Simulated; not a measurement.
# Which axis? Three views of SiO₂

SiO₂ (space group Pbcn, No. 60), a = 4.081 Å, b = 5.041 Å and c = 4.496 Å. Cell and atoms were relaxed with PBEsol.

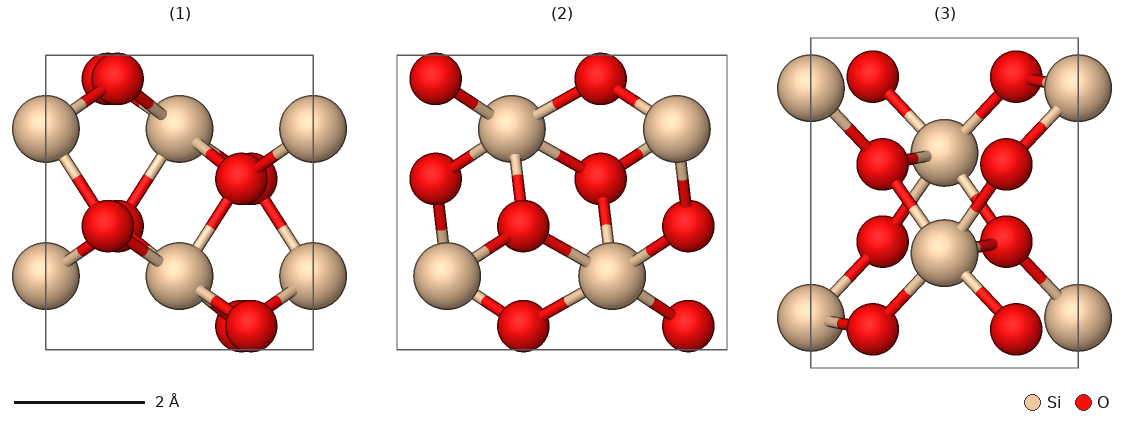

**Panel (1) looks down which axis?** Down b: its outline is spanned by a and c (4.08 by 4.50 Å), which the scale bar confirms.

**Panel (2) looks down which axis?** Down a: its outline is spanned by b and c (5.04 by 4.50 Å), which the scale bar confirms.

**Panel (3) looks down which axis?** Down c: its outline is spanned by a and b (4.08 by 5.04 Å), which the scale bar confirms.

SiO₂ normally takes another structure (P3₁21).

Measured cost: 19 s on 4 threads of Arm Neoverse V2, shared host (cell relaxation, PBEsol, SiO2, 12 atoms, k-mesh 6×4×4, cutoff 600 eV).
